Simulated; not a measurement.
Geometry relaxation, with input and output: C3H5Al

The run: geometry relaxation of C3H5Al. Method and program: RKS PBE-D4/def2-SVP.

Figures and captions count atoms from 1; the log counts them from 0 in places.

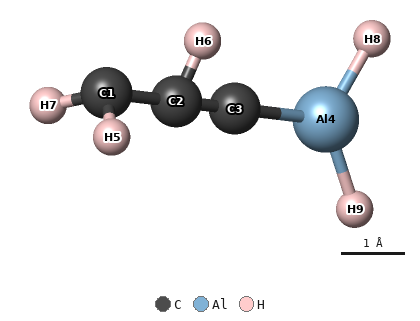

Fig. 1: The structure as given in the input (ball-and-stick view, seen at a tilt; atoms are numbered from 1 in the order of the input). Sticks mark near contacts. Bond lengths as drawn: Al–C 1.89 Å, Al–H 1.58 Å, C–C 1.21 to 1.45 Å and C–H 1.06 to 1.09 Å.

**The input**
```yaml
crystal:
  periodic: [false, false, false]
  atoms:
    - {symbol: C, position_ang: [0.350014, 1.657864, -1.096301]}
    - {symbol: C, position_ang: [0.100107, 0.468411, -0.310631]}
    - {symbol: C, position_ang: [-0.110950, -0.529142, 0.349508]}
    - {symbol: Al, position_ang: [-0.437903, -2.085899, 1.377236]}
    - {symbol: H, position_ang: [1.017232, 2.341479, -0.565219]}
    - {symbol: H, position_ang: [0.391433, -0.331122, -0.942672]}
    - {symbol: H, position_ang: [-0.584051, 2.189265, -1.296372]}
    - {symbol: H, position_ang: [-0.360527, -3.505551, 0.682240]}
    - {symbol: H, position_ang: [-0.783364, -1.943436, 2.915022]}
basis:
  gaussian: {orbitals: def2-SVP}
hamiltonian: {xc: pbe, dispersion: d4}
relax: {f_tol: 0.03, max_steps: 250}
```

Run on 2 threads of Arm Neoverse V1, 23 GiB of memory available, shared host.

Launched with:
```bash
dft run in.yaml --threads 2 --pin off --events-out ev --progress --plain --max-ram 4352MiB
```

**Log**
```
Functional definition: PBE
  name "PBE"
  cite "Perdew, Burke & Ernzerhof, Phys. Rev. Lett. 77, 3865 (1996) doi:10.1103/PhysRevLett.77.3865"
  parent pbe
  parameter kappa = 0.804
  parameter beta = 0.06672455060314922
  exchange = pbe_x(kappa = kappa, mu = beta*pi^2/3)
  correlation = pbe_c(beta = beta)
957 factors; their error is unknown
mean field evaluation 1: about -9761.9342 eV, gradient 5.6e1 eV
mean field evaluation 2: about -9717.8385 eV, gradient 1.1e2 eV
mean field evaluation 4: about -9769.8157 eV, gradient 2.2e1 eV
mean field evaluation 8: about -9771.1312 eV, gradient 2.0e-1 eV
mean field evaluation 16: about -9771.0928 eV, gradient 1.1e-3 eV
mean field -9771.09275194 eV, -359.0810355493 hartree, gradient 5.6e-5 eV, S^2 0.000000; 0 other end points of the search recorded, 0 dependent functions left out
the calculation of the forces begins
reference -9771.09279361 eV, -359.0810370804 hartree; 18, 18 occupied and 67, 67 virtual orbitals, 957 factors
relax step   1: F+E_penalty+E_count = -9771.24001526 eV  Δ(F+E_penalty+E_count) = +0.000e0 eV  max|allowed force component| = 1.128e1 eV/Å  Δτ_max = 0.0000 Å  (28 SCF iters, accepted)
these checks for a lower state are left out or cut short: starts, cluster_reference, orbital_swaps, neighbouring_geometries, increment
957 factors; their error is unknown
mean field -9771.88569915 eV, -359.1101758218 hartree, gradient 2.6e-5 eV, S^2 0.000000; 0 other end points of the search recorded, 0 dependent functions left out
[... from here on the field's lines of each further geometry are left out, up to the last ...]
relax step   2: F+E_penalty+E_count = -9772.03203855 eV  Δ(F+E_penalty+E_count) = -7.920e-1 eV  max|allowed force component| = 4.457e0 eV/Å  Δτ_max = 0.1927 Å  (36 SCF iters, accepted)
relax step   3: F+E_penalty+E_count = -9772.45465228 eV  Δ(F+E_penalty+E_count) = -4.226e-1 eV  max|allowed force component| = 1.712e0 eV/Å  Δτ_max = 0.1947 Å  (36 SCF iters, accepted)
relax step   4: F+E_penalty+E_count = -9773.10218082 eV  Δ(F+E_penalty+E_count) = -6.475e-1 eV  max|allowed force component| = 3.106e0 eV/Å  Δτ_max = 0.2000 Å  (36 SCF iters, accepted)
relax step   5: F+E_penalty+E_count = -9773.77029696 eV  Δ(F+E_penalty+E_count) = -6.681e-1 eV  max|allowed force component| = 2.748e0 eV/Å  Δτ_max = 0.2000 Å  (36 SCF iters, accepted)
relax step   6: F+E_penalty+E_count = -9774.22212191 eV  Δ(F+E_penalty+E_count) = -4.518e-1 eV  max|allowed force component| = 1.710e0 eV/Å  Δτ_max = 0.1950 Å  (29 SCF iters, accepted)
relax step   7: F+E_penalty+E_count = -9774.45750147 eV  Δ(F+E_penalty+E_count) = -2.354e-1 eV  max|allowed force component| = 8.102e-1 eV/Å  Δτ_max = 0.2000 Å  (28 SCF iters, accepted)
relax step   8: F+E_penalty+E_count = -9774.59679075 eV  Δ(F+E_penalty+E_count) = -1.393e-1 eV  max|allowed force component| = 6.447e-1 eV/Å  Δτ_max = 0.1905 Å  (26 SCF iters, accepted)
relax step   9: F+E_penalty+E_count = -9774.68973526 eV  Δ(F+E_penalty+E_count) = -9.294e-2 eV  max|allowed force component| = 5.517e-1 eV/Å  Δτ_max = 0.2000 Å  (35 SCF iters, accepted)
relax step  10: F+E_penalty+E_count = -9774.69570748 eV  Δ(F+E_penalty+E_count) = -5.972e-3 eV  max|allowed force component| = 2.063e0 eV/Å  Δτ_max = 0.1953 Å  (28 SCF iters, accepted)
relax step  11: F+E_penalty+E_count = -9774.81190518 eV  Δ(F+E_penalty+E_count) = -1.162e-1 eV  max|allowed force component| = 8.324e-1 eV/Å  Δτ_max = 0.2000 Å  (27 SCF iters, accepted)
relax step  12: F+E_penalty+E_count = -9774.86018229 eV  Δ(F+E_penalty+E_count) = -4.828e-2 eV  max|allowed force component| = 3.864e-1 eV/Å  Δτ_max = 0.2000 Å  (26 SCF iters, accepted)
relax step  13: F+E_penalty+E_count = -9774.88408162 eV  Δ(F+E_penalty+E_count) = -2.390e-2 eV  max|allowed force component| = 2.087e-1 eV/Å  Δτ_max = 0.1982 Å  (27 SCF iters, accepted)
relax step  14: F+E_penalty+E_count = -9774.89234475 eV  Δ(F+E_penalty+E_count) = -8.263e-3 eV  max|allowed force component| = 2.977e-1 eV/Å  Δτ_max = 0.1847 Å  (28 SCF iters, accepted)
relax step  15: F+E_penalty+E_count = -9774.90229570 eV  Δ(F+E_penalty+E_count) = -9.951e-3 eV  max|allowed force component| = 2.067e-1 eV/Å  Δτ_max = 0.1528 Å  (29 SCF iters, accepted)
relax step  16: F+E_penalty+E_count = -9774.92130198 eV  Δ(F+E_penalty+E_count) = -1.901e-2 eV  max|allowed force component| = 1.094e-1 eV/Å  Δτ_max = 0.1252 Å  (29 SCF iters, accepted)
relax step  17: F+E_penalty+E_count = -9774.91224955 eV  Δ(F+E_penalty+E_count) = +9.052e-3 eV  max|allowed force component| = 1.413e-1 eV/Å  Δτ_max = 0.1004 Å  (28 SCF iters, rejected (line search))
the calculation of the forces begins
reference -9774.76760406 eV, -359.2160838738 hartree; 18, 18 occupied and 67, 67 virtual orbitals, 957 factors
relax step  18: F+E_penalty+E_count = -9774.92315613 eV  Δ(F+E_penalty+E_count) = -1.854e-3 eV  max|allowed force component| = 1.795e-2 eV/Å  Δτ_max = 0.0406 Å  (29 SCF iters, accepted)
957 factors; their error is unknown
mean field evaluation 160: about -9774.7676 eV, gradient 1.3e-4 eV
```

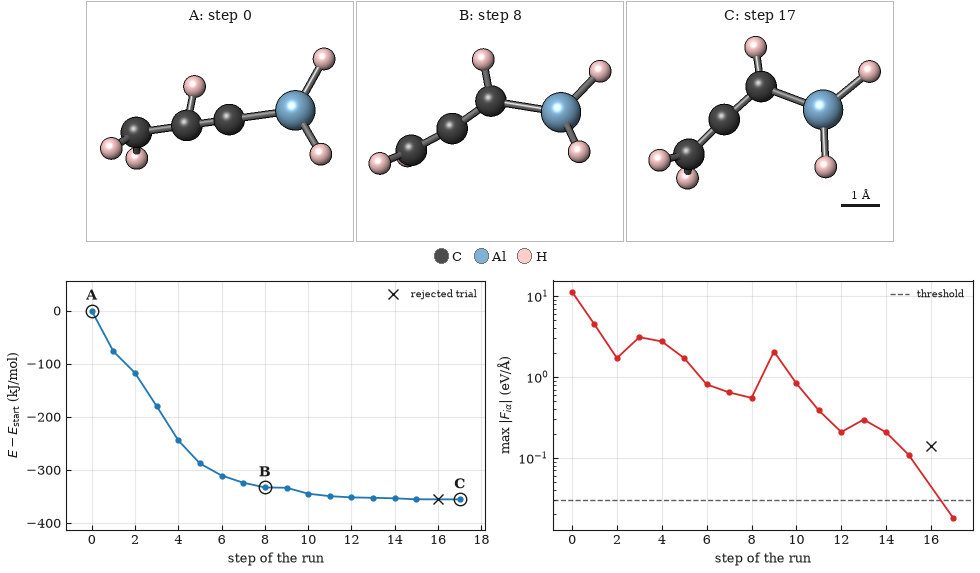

Fig. 2: Frames of the relaxation (ball-and-stick view, seen at a tilt) above the curves, on which the letters mark them (the first geometry is step 0 here and step 1 in the log).

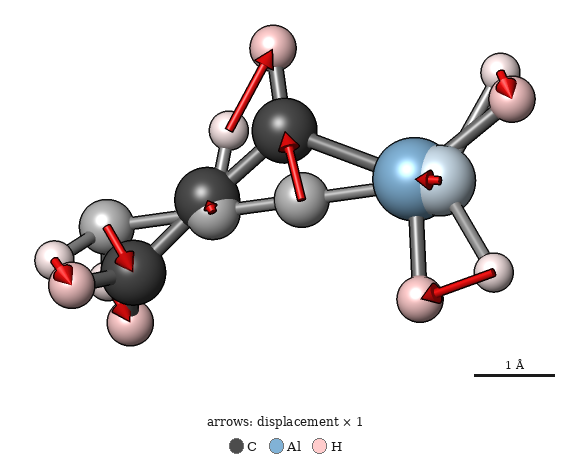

Fig. 3: Start (faint) and end (solid) with the displacements as red arrows, at true length (ball-and-stick view, seen at a tilt). The two geometries are laid on each other by the best rigid fit. The energy falls by 355.4 kJ/mol in 17 geometry steps. The largest force component goes from 11 to 0.018 eV/Å. The line search rejected the trial step at point 16 (counted from 0) and went back. H6 moves most after the best rigid fit: 1.18 Å. By element the largest moves are H 1.18 Å, C 0.96 Å, Al 0.36 Å. Among the contacts that change: C2–H6 1.060 → 2.091 Å, C3–H6 1.400 → 1.108 Å, C1–C2 1.447 → 1.319 Å, C2–C3 1.215 → 1.323 Å. Bonds break: C2–H6 (1.06 → 2.09 Å). Among the angles that change: C2–C3–Al4 179.9° → 118.3°, C2–C1–H5 110.8° → 121.2°, H5–C1–H7 107.8° → 117.6°. (Atoms are counted from 1 in the order of the input.)

```
mean field -9774.76756259 eV, -359.2160823497 hartree, gradient 1.8e-5 eV, S^2 0.000000; 1 other end points of the search recorded, 0 dependent functions left out
the calculation of the forces begins
reference -9774.76760406 eV, -359.2160838738 hartree; 18, 18 occupied and 67, 67 virtual orbitals, 957 factors
Total energy: -9774.92319760 eV, -359.2218018310 hartree
Atom 0 at     0.081449     1.731529    -0.466752 Å, force    -0.003828     0.000523     0.000622 eV/Å
Atom 1 at     0.224892     0.420481    -0.467046 Å, force     0.003950    -0.008738     0.017950 eV/Å
Atom 2 at     0.334288    -0.896145    -0.403443 Å, force     0.000468     0.003270    -0.011374 eV/Å
Atom 3 at    -0.440850    -1.816951     1.132814 Å, force     0.002404    -0.004164    -0.003939 eV/Å
Atom 4 at     0.844056     2.390098    -0.018254 Å, force    -0.006303    -0.004771    -0.002566 eV/Å
Atom 5 at     0.848372    -1.422852    -1.231892 Å, force    -0.005440    -0.001624     0.001055 eV/Å
Atom 6 at    -0.801423     2.209199    -0.923476 Å, force     0.006911     0.002005    -0.000465 eV/Å
Atom 7 at    -0.386820    -3.415998     1.211463 Å, force     0.005499     0.005425    -0.001817 eV/Å
Atom 8 at    -1.121973    -0.937492     2.279397 Å, force    -0.003661     0.008076     0.000534 eV/Å
Dipole moment:     0.047542     0.091043    -0.100567 e Å
```

**Trajectory as extended XYZ (Å, eV, eV/Å), 11 of the 18 frames kept, from step=1 to step=18**
```
9
Properties=species:S:1:pos:R:3:forces:R:3 step=1 energy=-9771.24001
C     0.3500    1.6579   -1.0963   -0.6681  -1.6718   1.8896
C     0.1001    0.4684   -0.3106    0.2221  11.2806  -2.0481
C    -0.1109   -0.5291    0.3495   -0.8210  -5.4850   3.0242
Al   -0.4379   -2.0859    1.3772   -0.0301  -0.3414   0.0843
H     1.0172    2.3415   -0.5652    0.6959   0.1004   0.0051
H     0.3914   -0.3311   -0.9427    1.0477  -3.7659  -2.2791
H    -0.5841    2.1893   -1.2964   -0.4256  -0.0474  -0.7294
H    -0.3605   -3.5056    0.6822   -0.0407  -0.1507  -0.1071
H    -0.7834   -1.9434    2.9150    0.0198   0.0813   0.1606
9
Properties=species:S:1:pos:R:3:forces:R:3 step=3 energy=-9772.45465
C     0.3061    1.7392   -0.9235   -1.4082   0.7472  -0.4234
C     0.0652    0.5996   -0.2196   -0.1717   1.3086   0.4207
C    -0.1224   -0.5386    0.4079    0.6684   0.1935  -1.7123
Al   -0.4284   -2.1602    1.3773   -0.0721   0.1214   0.0577
H     1.0534    2.4663   -0.5442   -0.2226  -0.1415  -0.1579
H     0.3445   -0.3939   -0.8971   -0.3062  -1.6312   0.9621
H    -0.5140    2.1118   -1.6636    1.4503  -0.6130   0.9273
H    -0.4735   -3.5680    0.6212   -0.0591   0.0825  -0.0188
H    -0.6489   -1.9944    2.9545    0.1212  -0.0674  -0.0553
9
Properties=species:S:1:pos:R:3:forces:R:3 step=4 energy=-9773.10218
C     0.2559    1.8018   -0.8505   -1.2408   1.2860  -1.8109
C     0.0595    0.6685   -0.2035   -0.6278  -0.5361   1.9026
C    -0.0839   -0.5391    0.3667    1.0417   1.4296  -3.1055
Al   -0.4125   -2.1394    1.3635   -0.2786   0.0464   0.1509
H     1.0075    2.5562   -0.5380   -0.1740  -0.2582  -0.1269
H     0.3605   -0.5723   -0.8083   -0.2191  -1.7886   1.4429
H    -0.4518    2.0589   -1.7647    1.3148  -0.3408   1.6577
H    -0.5732   -3.5385    0.5916    0.0521   0.1730  -0.0066
H    -0.5800   -2.0343    2.9560    0.1317  -0.0112  -0.1042
9
Properties=species:S:1:pos:R:3:forces:R:3 step=6 energy=-9774.22212
C     0.1228    1.9101   -0.7603    0.3748   0.6019  -0.9731
C     0.0226    0.7417   -0.1915   -0.3400  -1.7103   1.4558
C    -0.0136   -0.5392    0.2119    0.5493   1.2229  -1.5518
Al   -0.4303   -2.0484    1.3318   -0.3990  -0.1442   0.2006
H     0.9905    2.5780   -0.5595   -0.4103  -0.0596  -0.0393
H     0.5339   -0.9113   -0.7076    0.0947  -0.7772   0.5002
H    -0.4444    2.0130   -1.7145   -0.0594   0.5239   0.4614
H    -0.6682   -3.4545    0.5684    0.1235   0.2328   0.0358
H    -0.5314   -2.0276    2.9340    0.0665   0.1098  -0.0895
9
Properties=species:S:1:pos:R:3:forces:R:3 step=8 energy=-9774.59679
C     0.1320    1.8650   -0.7934   -0.0159   0.6447   0.1600
C     0.0920    0.6728   -0.2329    0.1975  -0.5607  -0.3650
C     0.1277   -0.6135    0.0799    0.0324   0.0416  -0.0032
Al   -0.5277   -1.9833    1.3040    0.1325  -0.0016   0.0936
H     0.8515    2.6562   -0.4574   -0.3945  -0.3891  -0.1834
H     0.7701   -1.1818   -0.6404    0.0048   0.0757   0.0026
H    -0.5821    2.1166   -1.6121    0.2194   0.0182   0.3287
H    -0.8002   -3.3844    0.5518   -0.0478   0.1203   0.1352
H    -0.4813   -1.8857    2.9133   -0.1285   0.0509  -0.1685
9
Properties=species:S:1:pos:R:3:forces:R:3 step=9 energy=-9774.68973
C     0.0885    1.8543   -0.7487   -0.2214  -0.2296   0.1480
C     0.1496    0.6112   -0.2925    0.1292  -0.0199  -0.5517
C     0.2419   -0.6803   -0.0208    0.1541   0.0112   0.2899
Al   -0.5153   -1.9459    1.2688    0.0599  -0.0553   0.0577
H     0.7877    2.6364   -0.4159   -0.0075   0.0475   0.1562
H     0.9571   -1.2472   -0.6677   -0.1786   0.1490  -0.1587
H    -0.6767    2.1550   -1.4943    0.1470  -0.1106   0.1235
H    -0.9285   -3.3617    0.6144    0.0055   0.1255   0.0949
H    -0.5224   -1.7599    2.8696   -0.0882   0.0821  -0.1599
9
Properties=species:S:1:pos:R:3:forces:R:3 step=11 energy=-9774.81191
C     0.0786    1.7921   -0.6727    0.0146  -0.2747   0.4370
C     0.2257    0.5078   -0.3668   -0.0249   0.8324  -0.3211
C     0.3752   -0.7804   -0.1391   -0.0213  -0.1791   0.1993
Al   -0.4809   -1.8883    1.2338    0.1231   0.0390  -0.1159
H     0.7446    2.5815   -0.2754    0.0401  -0.1973   0.0075
H     0.9928   -1.3142   -0.8870    0.0233  -0.1344  -0.1193
H    -0.7712    2.1561   -1.2702   -0.0731  -0.1077  -0.1194
H    -0.8734   -3.3553    0.7434   -0.0265  -0.0850   0.0328
H    -0.7094   -1.4375    2.7468   -0.0553   0.1069  -0.0010
9
Properties=species:S:1:pos:R:3:forces:R:3 step=13 energy=-9774.88408
C     0.0785    1.7775   -0.5764   -0.1477  -0.1380   0.1090
C     0.2329    0.4765   -0.4091    0.0082  -0.0811  -0.0581
C     0.3604   -0.8339   -0.2596    0.1358   0.1279  -0.0746
Al   -0.4602   -1.8658    1.1791   -0.0498  -0.0223   0.1720
H     0.8070    2.4975   -0.1678   -0.0289   0.0171  -0.0048
H     0.9417   -1.3642   -1.0457   -0.1156   0.0086  -0.0031
H    -0.8129    2.1725   -1.0997    0.1499   0.0076   0.0129
H    -0.6595   -3.4493    0.9348    0.0293   0.1617   0.0555
H    -0.9061   -1.1489    2.5572    0.0188  -0.0815  -0.2087
9
Properties=species:S:1:pos:R:3:forces:R:3 step=15 energy=-9774.90230
C     0.0715    1.7485   -0.4870   -0.0016   0.0496  -0.0540
C     0.2350    0.4410   -0.4358    0.0017  -0.0501  -0.0565
C     0.3662   -0.8745   -0.3667    0.0966   0.0115  -0.1670
Al   -0.4279   -1.8357    1.1255   -0.1205  -0.0437   0.2067
H     0.8290    2.4386   -0.0747   -0.0698  -0.0373   0.0092
H     0.8941   -1.3801   -1.2060   -0.0725   0.0399   0.1148
H    -0.8101    2.1909   -0.9878    0.0779  -0.0293   0.0878
H    -0.5322   -3.4254    1.1846    0.0931  -0.1173  -0.1490
H    -1.0436   -1.0414    2.3609   -0.0050   0.1766   0.0080
9
Properties=species:S:1:pos:R:3:forces:R:3 step=16 energy=-9774.92130
C     0.0797    1.7334   -0.4712   -0.0283   0.0671  -0.0283
C     0.2282    0.4242   -0.4660    0.0530  -0.0015   0.0082
C     0.3459   -0.8896   -0.3960   -0.1040  -0.1094   0.0759
Al   -0.4422   -1.8121    1.1381    0.0280  -0.0042  -0.0408
H     0.8339    2.3989   -0.0201    0.0121   0.0026  -0.0063
H     0.8489   -1.4278   -1.2226    0.0409   0.0126  -0.0094
H    -0.7985    2.2021   -0.9452   -0.0111   0.0182   0.0225
H    -0.4076   -3.4126    1.1831    0.0018  -0.0044   0.0066
H    -1.1064   -0.9547    2.3128    0.0076   0.0190  -0.0285
9
Properties=species:S:1:pos:R:3:forces:R:3 step=18 energy=-9774.92316
C     0.0814    1.7315   -0.4668   -0.0038   0.0005   0.0006
C     0.2249    0.4205   -0.4670    0.0040  -0.0087   0.0180
C     0.3343   -0.8961   -0.4034    0.0005   0.0033  -0.0114
Al   -0.4409   -1.8170    1.1328    0.0024  -0.0042  -0.0039
H     0.8441    2.3901   -0.0183   -0.0063  -0.0048  -0.0026
H     0.8484   -1.4229   -1.2319   -0.0054  -0.0016   0.0011
H    -0.8014    2.2092   -0.9235    0.0069   0.0020  -0.0005
H    -0.3868   -3.4160    1.2115    0.0055   0.0054  -0.0018
H    -1.1220   -0.9375    2.2794   -0.0037   0.0081   0.0005
```

**Summary**

- outcome: converged
- total energy: −9774.9232 eV
- mean-field energy: −9774.7676 eV
- dispersion energy: −0.1556 eV
- SCF solution under orbital rotations: stable
- largest force (length of the vector) at the end: 0.020 eV/Å
- dipole moment: 0.69 D
- wall time: 23 s (CPU time 43 s)
- peak memory: 0.12 GiB
